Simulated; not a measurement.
## Single-point calculation of Si2NH7OF2

Si2NH7OF2, computed with RKS PBE0-D4/def2-TZVPP.

The geometry is the reactant side of a reaction. The reaction was set up to form Si1–N8 and O2–H7 and to break Si1–O2 and H7–N8 (atoms counted from 1 in the order of the input); sticks are drawn by distance alone. The geometry comes from this level: PBE0-D4/def2-TZVP.

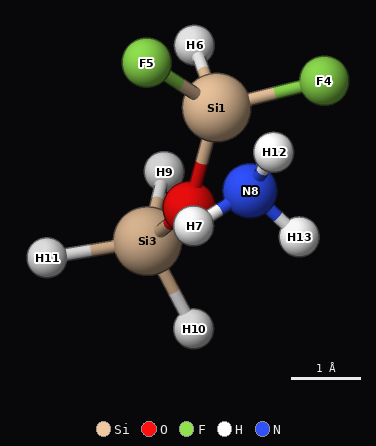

Figure 1. The input geometry (ball-and-stick view, seen at an oblique angle; atoms are numbered from 1 in the order of the input).

Summary

| quantity | value |
| --- | --- |
| outcome | converged |
| total energy | −24835.3906 eV |
| mean-field energy | −24835.1473 eV |
| dispersion energy | −0.2433 eV |
| SCF solution under orbital rotations | stable |
| HOMO | −8.28 eV |
| LUMO | 0.08 eV |
| hardware | 4 CPU threads and a GPU, shared host |
| wall time | 2.3 s (CPU time 3 s) |
| peak memory | 0.87 GiB |

Input file
```yaml
crystal:
  periodic: [false, false, false]
  atoms:
    - {symbol: Si, position_ang: [-0.521885, 0.837234, 0.391457]}
    - {symbol: O, position_ang: [-0.025061, -0.552721, -0.351409]}
    - {symbol: Si, position_ang: [-0.768264, -1.743509, -1.203852]}
    - {symbol: F, position_ang: [-0.194028, 2.250040, -0.320662]}
    - {symbol: F, position_ang: [-0.676957, 0.835264, 1.999778]}
    - {symbol: H, position_ang: [-1.973124, 0.798816, 0.065414]}
    - {symbol: H, position_ang: [1.790528, 0.157029, 1.435935]}
    - {symbol: N, position_ang: [1.514019, 0.967092, 0.893365]}
    - {symbol: H, position_ang: [-2.057535, -1.282707, -1.778282]}
    - {symbol: H, position_ang: [0.144718, -2.151816, -2.301755]}
    - {symbol: H, position_ang: [-1.012381, -2.912224, -0.319415]}
    - {symbol: H, position_ang: [1.702458, 1.801158, 1.438028]}
    - {symbol: H, position_ang: [2.077512, 0.996245, 0.051499]}
basis:
  gaussian: {orbitals: def2-TZVPP}
hamiltonian: {xc: pbe0, dispersion: d4}
output: {orbitals: {seedname: orbitals}}
```

Launch command:
```bash
dft run in.yaml --threads 4 --pin off --events-out ev --progress --plain --max-ram 46080MiB --backend cuda --devices 0, --max-vram 37GiB
```

Log
```
Functional definition: PBE0
  name "PBE0"
  cite "Adamo & Barone, J. Chem. Phys. 110, 6158 (1999) doi:10.1063/1.478522"
  cite "Perdew, Burke & Ernzerhof, Phys. Rev. Lett. 77, 3865 (1996) doi:10.1103/PhysRevLett.77.3865"
  parent pbe
  parameter a = 0.25
  parameter kappa = 0.804
  parameter beta = 0.06672455060314922
  exchange = (1 - a)*pbe_x(kappa = kappa, mu = beta*pi^2/3) + a*exact_x
  correlation = pbe_c(beta = beta)
1613 factors; their error is unknown
mean field evaluation 1: about -24825.3803 eV, gradient 7.9e1 eV
mean field evaluation 2: about -24813.3073 eV, gradient 1.1e2 eV
mean field evaluation 4: about -24835.0344 eV, gradient 5.7e0 eV
mean field evaluation 8: about -24835.0886 eV, gradient 8.6e-2 eV
mean field evaluation 16: about -24835.1473 eV, gradient 4.8e-5 eV
mean field -24835.14727643 eV, -912.6748285414 hartree, gradient 4.8e-5 eV, S^2 0.000000; 0 other end points of the search recorded, 0 dependent functions left out
reference -24835.14731131 eV, -912.6748298232 hartree; 34, 34 occupied and 272, 272 virtual orbitals, 1613 factors
Total energy: -24835.39057117 eV, -912.6837694581 hartree
```

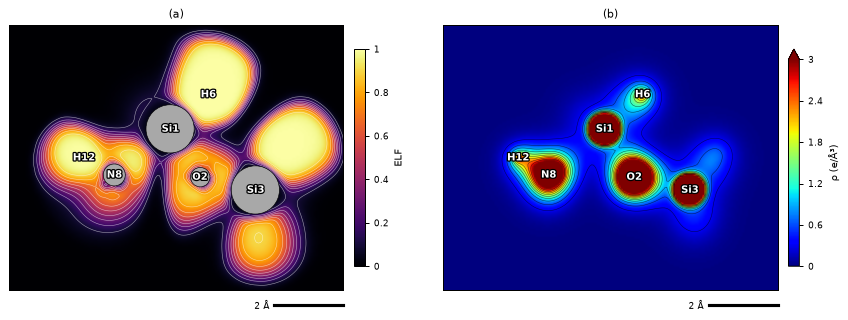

Figure 2. (a) ELF; (b) electron density on the plane of atoms O2, Si1 and H6. Grey discs, where drawn, cover atomic cores. Si–H (1.49 Å): ρ is about 0.84 e/Å³ halfway; the ELF climbs to about 1 towards the hydrogen.

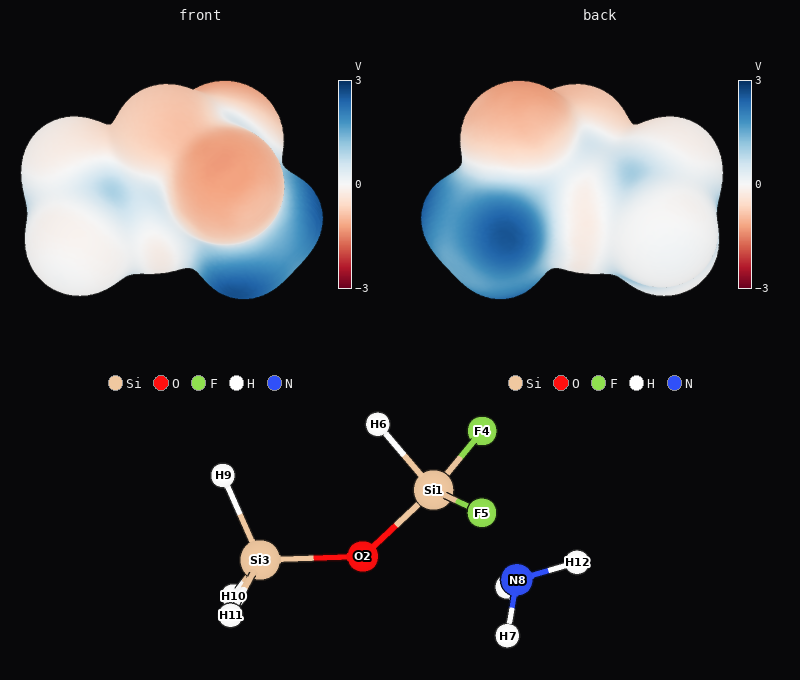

Figure 3. The molecular electrostatic potential painted on the density surface at 0.002 e/bohr³, seen at a tilt and from behind; the colour scale runs from red (negative) to blue (positive). The bare structure is drawn below in the same view.

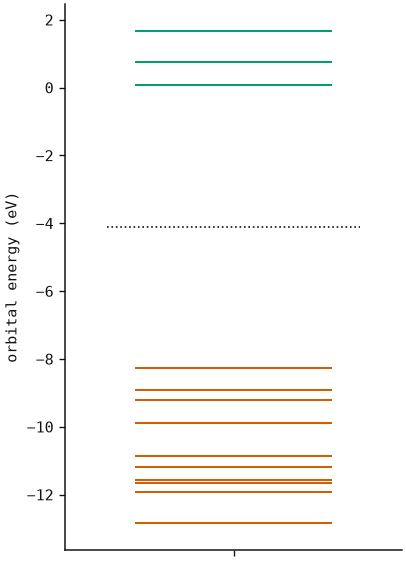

Figure 4. Orbital energies near the frontier; the dotted line parts filled from empty levels, and levels within 0.02 eV of each other stand side by side. Highest filled −8.28 eV, lowest empty 0.08 eV, 8.36 eV apart.

Hardware: one NVIDIA H100 GPU, with 4 threads of AMD EPYC 7R13. The machine and GPU were shared with other jobs. The program was a development build.
